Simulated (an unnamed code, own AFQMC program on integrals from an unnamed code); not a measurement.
# ScH₂O+ (singlet): quantum Monte Carlo beside coupled cluster, def2-TZVP

How near does AFQMC come to the top of the ladder for ScH₂O+ (singlet)?

Program: unnamed code, Gaussian basis, and an in-house AFQMC program on its integrals; all values are calculated. Level of theory: def2-TZVP, frozen cores. These are calculated values, not measurements.

To be run: CCSD(T) on RHF; CCSDT(Q) on RHF; CCSD(T) on RHF; CCSD(T) on RHF; PBE (unrestricted); r2SCAN (unrestricted); PBE0 (unrestricted); B3LYP (unrestricted); wB97M-V (unrestricted); B2PLYP (unrestricted); Phaseless AFQMC, CISD trial on RHF; Phaseless AFQMC, single-determinant trial on RHF; Free-projection AFQMC, CISD trial on RHF; UHF; CCSD(T) on UHF; CCSDT(Q) on UHF; Phaseless AFQMC, CISD trial on UHF; Free-projection AFQMC, CISD trial on UHF.

1 further run of the same task is left out (it didn't finish).

**1. What is computed**

The geometry is a PBE0/def2-TZVP stationary point (not a proven minimum).

4 atoms, charge 1, spin multiplicity 1.

Atoms are counted from 1 here; the program's logs count them from 0.

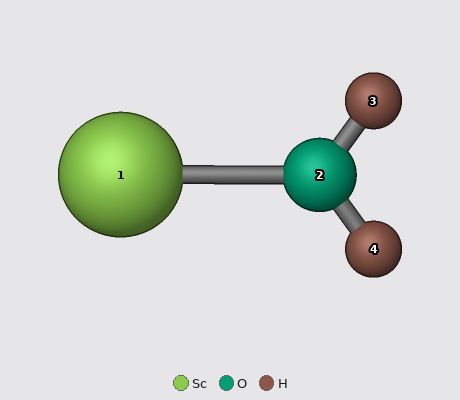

The structure; scandium green, oxygen teal, hydrogen brown; atoms are numbered from 1 in the order of the file.

**2. CCSD(T) on RHF**

Contents of in.yaml:

```yaml
crystal:
  periodic: [false, false, false]
  atoms:
    - {symbol: Sc, position_ang: [0.000000, 0.000000, 0.617143]}
    - {symbol: O, position_ang: [0.000000, 0.000000, -1.476490]}
    - {symbol: H, position_ang: [0.000000, 0.783613, -2.044398]}
    - {symbol: H, position_ang: [0.000000, -0.783613, -2.044398]}
basis:
  gaussian: {orbitals: def2-TZVP}
total_charge: 1
magnetization: {spin_polarized: false}
correlation: {method: ccsd_t, electrons: outside_noble_gas, hamiltonian_folder: ham}
```

The run is started by

```
dft run in.yaml --threads 1 --pin off --events-out ev --progress --plain --max-ram 24576MiB --backend cuda --devices 0, --max-vram 18GiB
```

The log of the run, shortened:

```text
Functional definition: HF
  name "HF"
  cite "Fock, Z. Phys. 61, 126 (1930) doi:10.1007/BF01340294"
  parent pbe
[...]
743 factors; integrals over basis functions are off by at most 1.5e-3 eV
[...]
mean field -22737.48059885 eV, -835.5869999897 hartree, gradient 6.4e-7 eV, S^2 0.000000; 10 other end points of the search recorded, 0 dependent functions left out; unrestricted orbitals would lower it
determinant -22737.48059885 eV, -835.5869999897 hartree, with singles and doubles -22745.75214058 eV, -835.8909735418 hartree
determinant -22736.11967152 eV, -835.5369868329 hartree, with singles and doubles -22744.09059429 eV, -835.8299128419 hartree
determinant -22736.11256573 eV, -835.5367257000 hartree, with singles and doubles -22744.13770585 eV, -835.8316441599 hartree
determinant -22735.74754571 eV, -835.5233114618 hartree, with singles and doubles -22743.85138098 eV, -835.8211219148 hartree
determinant -22735.28868679 eV, -835.5064487075 hartree, with singles and doubles -22743.41485779 eV, -835.8050799834 hartree
10 core orbitals not correlated: weight in the atoms' cores, before any rotation towards them, 0.983 or more for the frozen orbitals, at most 0.015 for the correlated occupied ones
reference -22737.48059885 eV, -835.5869999897 hartree; 5, 5 occupied and 73, 73 virtual orbitals, 743 factors
second order -7.68832793 eV of doubles, -0.00000000 eV of singles
cycle   1  -8.17373375 eV  change   -4.4e-1 eV  update   3.3e-2
[...]
cycle  27  -8.23404360 eV  change    3.4e-6 eV  update   5.8e-6
perturbative correction -0.23893587 eV, -0.0087807311 hartree
Total energy: -22745.95357832 eV, -835.8983762421 hartree
```

Run time: 7 s. Hardware: 1 × NVIDIA H100 80GB HBM3 with 1 thread of AMD EPYC 7R13 (Zen 3), shared host; peak host memory 0.78 GiB.

From the report: correlation -8.4730 eV; T1 0.028; largest double amplitude 0.16.

This run also writes the integrals to the folder ham.

**3. CCSDT(Q) on RHF**

Changes to in.yaml since step 2:

```diff
@@ -11,2 +11,2 @@
 magnetization: {spin_polarized: false}
-correlation: {method: ccsd_t, electrons: outside_noble_gas, hamiltonian_folder: ham}
+correlation: {method: ccsdt_q, electrons: outside_noble_gas}
```

The command is unchanged.

The log of the run, shortened:

```text
Functional definition: HF
  name "HF"
  cite "Fock, Z. Phys. 61, 126 (1930) doi:10.1007/BF01340294"
  parent pbe
[...]
1381 factors; integrals over basis functions are off by at most 2.2e-7 eV
[...]
mean field -22737.48060718 eV, -835.5870002958 hartree, gradient 2.8e-6 eV, S^2 0.000000; 10 other end points of the search recorded, 0 dependent functions left out; unrestricted orbitals would lower it
determinant -22737.48060718 eV, -835.5870002958 hartree, with singles and doubles -22745.75216762 eV, -835.8909745356 hartree
determinant -22736.11969011 eV, -835.5369875163 hartree, with singles and doubles -22744.09063540 eV, -835.8299143525 hartree
determinant -22736.11258374 eV, -835.5367263620 hartree, with singles and doubles -22744.13774309 eV, -835.8316455282 hartree
determinant -22735.74755833 eV, -835.5233119256 hartree, with singles and doubles -22743.85141202 eV, -835.8211230556 hartree
determinant -22735.28870044 eV, -835.5064492089 hartree, with singles and doubles -22743.41488985 eV, -835.8050811617 hartree
10 core orbitals not correlated: weight in the atoms' cores, before any rotation towards them, 0.983 or more for the frozen orbitals, at most 0.015 for the correlated occupied ones
reference -22737.48060718 eV, -835.5870002958 hartree; 5, 5 occupied and 73, 73 virtual orbitals, 1381 factors
second order -7.68835032 eV of doubles, -0.00000000 eV of singles
cycle   1  -7.87323363 eV  change   -1.8e-1 eV  update   8.4e-2
[...]
cycle  47  -8.47960310 eV  change    2.2e-7 eV  update   1.0e-6
perturbative correction -0.01308673 eV, -0.0004809284 hartree
Total energy: -22745.97329700 eV, -835.8991008904 hartree
```

It took 7 s on 1 × NVIDIA H100 80GB HBM3 with 1 thread of AMD EPYC 7R13 (Zen 3), shared host; peak host memory 0.81 GiB.

From the report: correlation -8.4927 eV; T1 0.029; largest double amplitude 0.16.

**4. CCSD(T) on RHF**

Changes to in.yaml since step 3:

```diff
@@ -8,5 +8,5 @@
 basis:
-  gaussian: {orbitals: def2-TZVP}
+  gaussian: {orbitals: def2-TZVPP}
 total_charge: 1
 magnetization: {spin_polarized: false}
-correlation: {method: ccsdt_q, electrons: outside_noble_gas}
+correlation: {method: ccsd_t, electrons: outside_noble_gas}
```

Same command.

The log of the run, shortened:

```text
Functional definition: HF
  name "HF"
  cite "Fock, Z. Phys. 61, 126 (1930) doi:10.1007/BF01340294"
  parent pbe
[...]
791 factors; integrals over basis functions are off by at most 9.8e-4 eV
[...]
mean field -22737.56984027 eV, -835.5902795516 hartree, gradient 2.4e-6 eV, S^2 0.000000; 10 other end points of the search recorded, 0 dependent functions left out; unrestricted orbitals would lower it
[...]
determinant -22737.56984027 eV, -835.5902795516 hartree, with singles and doubles -22746.05718547 eV, -835.9021837348 hartree
determinant -22736.21493761 eV, -835.5404877973 hartree, with singles and doubles -22744.41749328 eV, -835.8419261583 hartree
determinant -22736.20804233 eV, -835.5402344002 hartree, with singles and doubles -22744.46799145 eV, -835.8437819317 hartree
determinant -22735.84484632 eV, -835.5268871932 hartree, with singles and doubles -22744.17790720 eV, -835.8331215321 hartree
determinant -22735.40979092 eV, -835.5108992019 hartree, with singles and doubles -22743.77931215 eV, -835.8184734340 hartree
unrestricted determinant -22738.57315091 eV, -835.6271505376 hartree, S^2 1.0007
10 core orbitals not correlated: weight in the atoms' cores, before any rotation towards them, 0.983 or more for the frozen orbitals, at most 0.015 for the correlated occupied ones
reference -22737.56984027 eV, -835.5902795516 hartree; 5, 5 occupied and 108, 108 virtual orbitals, 791 factors
second order -7.90960534 eV of doubles, -0.00000000 eV of singles
cycle   1  -8.34614550 eV  change   -3.9e-1 eV  update   3.8e-2
[...]
cycle  24  -8.41723750 eV  change    1.5e-6 eV  update   5.1e-6
perturbative correction -0.25960641 eV, -0.0095403597 hartree
Total energy: -22746.24668418 eV, -835.9091476840 hartree
```

It took 9 s on 1 × NVIDIA H100 80GB HBM3 with 1 thread of AMD EPYC 7R13 (Zen 3), shared host; peak host memory 0.8 GiB.

From the report: correlation -8.6768 eV; T1 0.031; largest double amplitude 0.14.

**5. CCSD(T) on RHF**

Changes to in.yaml since step 4:

```diff
@@ -8,3 +8,3 @@
 basis:
-  gaussian: {orbitals: def2-TZVPP}
+  gaussian: {orbitals: "def2-QZVPP.json"}
 total_charge: 1
```

The command is unchanged.

The log of the run, shortened:

```text
Functional definition: HF
  name "HF"
  cite "Fock, Z. Phys. 61, 126 (1930) doi:10.1007/BF01340294"
  parent pbe
[...]
1329 factors; integrals over basis functions are off by at most 1.3e-3 eV
[...]
mean field -22738.04412368 eV, -835.6077091453 hartree, gradient 6.0e-6 eV, S^2 0.000000; 10 other end points of the search recorded, 0 dependent functions left out; unrestricted orbitals would lower it
[...]
determinant -22738.04412368 eV, -835.6077091453 hartree, with singles and doubles -22747.11768764 eV, -835.9411564707 hartree
determinant -22736.71046191 eV, -835.5586979793 hartree, with singles and doubles -22745.52177064 eV, -835.8825076027 hartree
determinant -22736.70407497 eV, -835.5584632636 hartree, with singles and doubles -22745.57920913 eV, -835.8846184283 hartree
determinant -22736.34341910 eV, -835.5452094048 hartree, with singles and doubles -22745.29135648 eV, -835.8740400383 hartree
determinant -22735.91301452 eV, -835.5293923282 hartree, with singles and doubles -22744.89583822 eV, -835.8595050104 hartree
unrestricted determinant -22739.08698785 eV, -835.6460336966 hartree, S^2 1.0013
10 core orbitals not correlated: weight in the atoms' cores, before any rotation towards them, 0.983 or more for the frozen orbitals, at most 0.015 for the correlated occupied ones
reference -22738.04412368 eV, -835.6077091453 hartree; 5, 5 occupied and 195, 195 virtual orbitals, 1329 factors
second order -8.50348709 eV of doubles, -0.00000000 eV of singles
cycle   1  -8.85115949 eV  change   -7.2e-1 eV  update   4.1e-2
[...]
cycle  24  -8.93561047 eV  change    7.0e-7 eV  update   5.6e-6
perturbative correction -0.29701789 eV, -0.0109152061 hartree
Total energy: -22747.27675204 eV, -835.9470019794 hartree
```

It took 18 s on 1 × NVIDIA H100 80GB HBM3 with 1 thread of AMD EPYC 7R13 (Zen 3), shared host; peak host memory 1 GiB.

From the report: correlation -9.2326 eV; T1 0.030; largest double amplitude 0.14.

**6. PBE (unrestricted)**

Changes to in.yaml since step 5:

```diff
@@ -8,5 +8,6 @@
 basis:
-  gaussian: {orbitals: "def2-QZVPP.json"}
+  gaussian: {orbitals: def2-TZVP}
 total_charge: 1
-magnetization: {spin_polarized: false}
-correlation: {method: ccsd_t, electrons: outside_noble_gas}
+magnetization: {spin_polarized: true, initial_magnetization: 0}
+hamiltonian: {xc: {name: PBE}}
+output: {orbitals: {seedname: orbitals}}
```

The run is started by

```
dft run in.yaml --threads 1 --pin off --events-out ev --progress --plain --max-ram 8192MiB --backend cpu
```

The log of the run, shortened:

```text
Functional definition: PBE
  name "PBE"
  cite "Perdew, Burke & Ernzerhof, Phys. Rev. Lett. 77, 3865 (1996) doi:10.1103/PhysRevLett.77.3865"
  parent pbe
[...]
687 factors; their error is unknown
[...]
mean field -22764.58676542 eV, -836.5831332382 hartree, gradient 5.2e-6 eV, S^2 0.908561; 23 other end points of the search recorded, 0 dependent functions left out
reference -22764.58681231 eV, -836.5831349612 hartree; 15, 15 occupied and 73, 73 virtual orbitals, 687 factors
Total energy: -22764.58681231 eV, -836.5831349612 hartree
```

Wall time 76 s (1 thread of AMD EPYC 7R13 (Zen 3), shared host); peak memory 0.73 GiB.

From the report: ⟨S²⟩ of the determinant 0.909 (pure singlet: 0.00). The determinant is far from a pure spin state, so its energy mixes those of several spin states (harmless only where they are near-degenerate, as at dissociation).

**7. r2SCAN (unrestricted)**

Changes to in.yaml since step 6:

```diff
@@ -11,3 +11,2 @@
 magnetization: {spin_polarized: true, initial_magnetization: 0}
-hamiltonian: {xc: {name: PBE}}
-output: {orbitals: {seedname: orbitals}}
+hamiltonian: {xc: {name: r2SCAN}}
```

Launched as before.

The log of the run, shortened:

```text
Functional definition: r2SCAN
  name "r2SCAN"
  cite "Furness, Kaplan, Ning, Perdew & Sun, J. Phys. Chem. Lett. 11, 8208 (2020) doi:10.1021/acs.jpclett.0c02405"
  cite "Furness, Kaplan, Ning, Perdew & Sun, J. Phys. Chem. Lett. 11, 9248 (2020) doi:10.1021/acs.jpclett.0c03077"
  parent r2scan
[...]
687 factors; their error is unknown
[...]
mean field -22770.98792194 eV, -836.8183714014 hartree, gradient 7.1e-6 eV, S^2 0.942517; 6 other end points of the search recorded, 0 dependent functions left out
reference -22770.98794785 eV, -836.8183723536 hartree; 15, 15 occupied and 73, 73 virtual orbitals, 687 factors
Total energy: -22770.98794785 eV, -836.8183723536 hartree
```

It took 83 s on 1 thread of AMD EPYC 7R13 (Zen 3), shared host; peak memory 1.6 GiB.

From the report: ⟨S²⟩ of the determinant 0.943 (pure singlet: 0.00). The determinant is far from a pure spin state, so its energy mixes those of several spin states (harmless only where they are near-degenerate, as at dissociation).

**8. PBE0 (unrestricted)**

Changes to in.yaml since step 7:

```diff
@@ -11,2 +11,3 @@
 magnetization: {spin_polarized: true, initial_magnetization: 0}
-hamiltonian: {xc: {name: r2SCAN}}
+hamiltonian: {xc: {name: PBE0}}
+output: {orbitals: {seedname: orbitals}}
```

The command is unchanged.

The log of the run, shortened:

```text
Functional definition: PBE0
  name "PBE0"
  cite "Adamo & Barone, J. Chem. Phys. 110, 6158 (1999) doi:10.1063/1.478522"
  cite "Perdew, Burke & Ernzerhof, Phys. Rev. Lett. 77, 3865 (1996) doi:10.1103/PhysRevLett.77.3865"
  parent pbe
[...]
792 factors; their error is unknown
[...]
mean field -22765.59138837 eV, -836.6200524504 hartree, gradient 7.8e-6 eV, S^2 0.916407; 8 other end points of the search recorded, 0 dependent functions left out
reference -22765.59142354 eV, -836.6200537430 hartree; 15, 15 occupied and 73, 73 virtual orbitals, 792 factors
Total energy: -22765.59142354 eV, -836.6200537430 hartree
```

It took 52 s on 1 thread of AMD EPYC 7R13 (Zen 3), shared host; peak memory 1.6 GiB.

From the report: ⟨S²⟩ of the determinant 0.916 (pure singlet: 0.00). The determinant is far from a pure spin state, so its energy mixes those of several spin states (harmless only where they are near-degenerate, as at dissociation).

**9. B3LYP (unrestricted)**

Changes to in.yaml since step 8:

```diff
@@ -11,3 +11,2 @@
 magnetization: {spin_polarized: true, initial_magnetization: 0}
-hamiltonian: {xc: {name: PBE0}}
-output: {orbitals: {seedname: orbitals}}
+hamiltonian: {xc: {name: B3LYP}}
```

Launched as before.

The log of the run, shortened:

```text
Functional definition: B3LYP
  name "B3LYP"
  cite "Stephens, Devlin, Chabalowski & Frisch, J. Phys. Chem. 98, 11623 (1994) doi:10.1021/j100096a001"
  cite "Becke, Phys. Rev. A 38, 3098 (1988) doi:10.1103/PhysRevA.38.3098"
  cite "Lee, Yang & Parr, Phys. Rev. B 37, 785 (1988) doi:10.1103/PhysRevB.37.785"
  cite "Vosko, Wilk & Nusair, Can. J. Phys. 58, 1200 (1980) doi:10.1139/p80-159"
[...]
792 factors; their error is unknown
[...]
mean field -22773.52094385 eV, -836.9114582395 hartree, gradient 1.3e-6 eV, S^2 0.899414; 14 other end points of the search recorded, 0 dependent functions left out
reference -22773.52115565 eV, -836.9114660232 hartree; 15, 15 occupied and 73, 73 virtual orbitals, 792 factors
Total energy: -22773.52115565 eV, -836.9114660232 hartree
```

Wall time 81 s (1 thread of AMD EPYC 7R13 (Zen 3), shared host); peak memory 1.6 GiB.

From the report: ⟨S²⟩ of the determinant 0.899 (pure singlet: 0.00). The determinant is far from a pure spin state, so its energy mixes those of several spin states (harmless only where they are near-degenerate, as at dissociation).

**10. wB97M-V (unrestricted)**

Changes to in.yaml since step 9:

```diff
@@ -11,2 +11,3 @@
 magnetization: {spin_polarized: true, initial_magnetization: 0}
-hamiltonian: {xc: {name: B3LYP}}
+hamiltonian: {xc: {name: wB97M-V}}
+output: {orbitals: {seedname: orbitals}}
```

The command is unchanged.

The log of the run, shortened:

```text
Functional definition: wB97M-V
  name "wB97M-V"
  cite "Mardirossian & Head-Gordon, J. Chem. Phys. 144, 214110 (2016) doi:10.1063/1.4952647"
  cite "Becke, J. Chem. Phys. 107, 8554 (1997) doi:10.1063/1.475007"
  cite "Vydrov & Van Voorhis, J. Chem. Phys. 133, 244103 (2010) doi:10.1063/1.3521275"
  # Of w^i u^j: cxij and so on, Table III.
[...]
  gx(w, u) = 1 - cx + cx01*u + cx10*w
  gss(w, u) = css00 + css04*u^4 + css10*w + css20*w^2 + css43*w^4*u^3
  gos(w, u) = cos00 + cos10*w + (cos20 + cos21*u)*w^2 + (cos60 + cos61*u)*w^6
[...]
      + integral(e_c_pw_mod_opposite_spin*gos(b97_w_opposite, b97_u_opposite)) + vv10(b, c)
756 factors; their error is unknown
167 factors; integrals over basis functions are off by at most 9.6e-5 eV
[...]
mean field -22771.06547596 eV, -836.8212214590 hartree, gradient 8.0e-6 eV, S^2 0.770661; 8 other end points of the search recorded, 0 dependent functions left out
reference -22771.06552871 eV, -836.8212233973 hartree; 15, 15 occupied and 73, 73 virtual orbitals, 756 factors
Total energy: -22771.06552871 eV, -836.8212233973 hartree
```

Wall time 3.8 min (1 thread of AMD EPYC 7R13 (Zen 3), shared host); peak memory 1.6 GiB.

From the report: ⟨S²⟩ of the determinant 0.771 (pure singlet: 0.00). The determinant is far from a pure spin state, so its energy mixes those of several spin states (harmless only where they are near-degenerate, as at dissociation).

**11. B2PLYP (unrestricted)**

Changes to in.yaml since step 10:

```diff
@@ -11,3 +11,3 @@
 magnetization: {spin_polarized: true, initial_magnetization: 0}
-hamiltonian: {xc: {name: wB97M-V}}
-output: {orbitals: {seedname: orbitals}}
+hamiltonian: {xc: {name: B2PLYP}}
+correlation: {electrons: outside_noble_gas}
```

Launched as before.

The log of the run, shortened:

```text
Functional definition: B2PLYP
  name "B2PLYP"
  cite "Grimme, J. Chem. Phys. 124, 034108 (2006) doi:10.1063/1.2148954"
  cite "Becke, Phys. Rev. A 38, 3098 (1988) doi:10.1103/PhysRevA.38.3098"
  cite "Lee, Yang & Parr, Phys. Rev. B 37, 785 (1988) doi:10.1103/PhysRevB.37.785"
[...]
743 factors; integrals over basis functions are off by at most 1.5e-3 eV
[...]
mean field -22762.97299018 eV, -836.5238280919 hartree, gradient 8.4e-9 eV, S^2 0.997399; 10 other end points of the search recorded, 0 dependent functions left out
10 core orbitals not correlated: weight in the atoms' cores, before any rotation towards them, 0.978 or more for the frozen orbitals, at most 0.020 for the correlated occupied ones
reference -22762.97312716 eV, -836.5238331258 hartree; 5, 5 occupied and 73, 73 virtual orbitals, 743 factors
second order -8.56598384 eV of doubles, -0.00000000 eV of singles
Total energy: -22765.28594280 eV, -836.6088275328 hartree
```

It took 64 s on 1 thread of AMD EPYC 7R13 (Zen 3), shared host; peak memory 1.6 GiB.

From the report: ⟨S²⟩ of the determinant 0.997 (pure singlet: 0.00). The determinant is far from a pure spin state, so its energy mixes those of several spin states (harmless only where they are near-degenerate, as at dissociation).

**12. Phaseless AFQMC, CISD trial on RHF**

It reads the integrals that the CCSD(T) run on this determinant wrote.

The run is started by

```
afqmc ham --method phaseless --trial cisd --walkers 4000 --populations 20 --least-time 60 --time-step 0.005 --steps-per-block 50 --equilibration-blocks 40 --max-blocks 4000 --target-error 0.00019 --factor-cut 1e-05 --seed 210 --release-times 0.24,0.6,1.2,2,3,4.2 --release-step 0.04 --release-every 3 --taylor-order 6
```

The log of the run:

```text
orbitals 78  electrons 5 5  factors 613 of 743
reference energy -835.58699999 Eh
CCSD correlation -0.30259552 Eh in 27 cycles, weight of the determinant in the CISD state 0.8317
energy of the start -835.889584 Eh
 block  time / (1/Eh)  mean weight  energy / Eh
     1     0.250  1.0001  -835.888308
     2     0.500  0.9999  -835.891299
     3     0.750  1.0000  -835.894131
     4     1.000  1.0001  -835.894621
     5     1.250  0.9994  -835.895769
     6     1.500  0.9999  -835.896005
     7     1.750  1.0003  -835.897072
     8     2.000  1.0001  -835.896820
     9     2.250  1.0002  -835.896973
    10     2.500  0.9999  -835.897439
    13     3.250  0.9998  -835.897942
    17     4.250  1.0002  -835.897100
    21     5.250  1.0000  -835.898684
    25     6.250  0.9999  -835.898511
    29     7.250  0.9997  -835.899081
    33     8.250  1.0002  -835.899064
    37     9.250  1.0000  -835.898348
    41    10.250  1.0000  -835.900066
    45    11.250  0.9990  -835.899680
    49    12.250  0.9999  -835.897198
    53    13.250  1.0003  -835.900181
    57    14.250  1.0001  -835.898577
    61    15.250  0.9999  -835.898472
    65    16.250  0.9997  -835.899397
    69    17.250  1.0005  -835.898893
    73    18.250  1.0000  -835.897658
    77    19.250  0.9998  -835.899557
    81    20.250  0.9994  -835.899635
    85    21.250  1.0005  -835.896816
    89    22.250  1.0002  -835.898834
    93    23.250  0.9996  -835.896500
    97    24.250  1.0002  -835.898933
   101    25.250  0.9997  -835.899823
   105    26.250  1.0005  -835.899276
   109    27.250  0.9996  -835.899079
   113    28.250  1.0001  -835.900127
   117    29.250  1.0002  -835.897724
   121    30.250  1.0005  -835.900377
   125    31.250  1.0002  -835.899336
   129    32.250  0.9998  -835.900172
   133    33.250  0.9998  -835.898856
   137    34.250  1.0005  -835.899042
   141    35.250  1.0001  -835.897659
   145    36.250  0.9994  -835.900216
   149    37.250  0.9995  -835.899368
   153    38.250  0.9999  -835.899668
   157    39.250  1.0001  -835.897943
   161    40.250  1.0004  -835.898410
   165    41.250  1.0000  -835.900341
   169    42.250  1.0000  -835.896776
   173    43.250  0.9996  -835.899794
   177    44.250  0.9994  -835.901764
   181    45.250  0.9997  -835.899386
   185    46.250  0.9999  -835.898922
   189    47.250  0.9998  -835.898429
error from the spread of 20 populations
released: time / (1/Eh)  energy / Eh  error  mean overlap
  0.24  -835.898970  0.000104  0.9959
  0.60  -835.899121  0.000209  0.9893
  1.20  -835.899331  0.000201  0.9769
  2.00  -835.899238  0.000387  0.9607
  3.00  -835.899324  0.000452  0.9387
  4.20  -835.899099  0.001090  0.9395
energy -835.899179 +/- 0.000134 Eh
```

Energy -22745.9754 ± 0.0037 eV. Caveats: constraint bias not in the error.

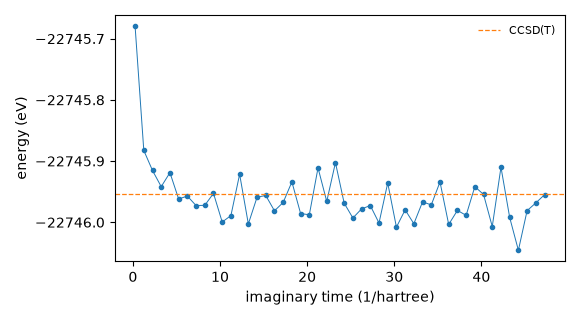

Block energies along the walk.

(Continued in part 2 of 2.)
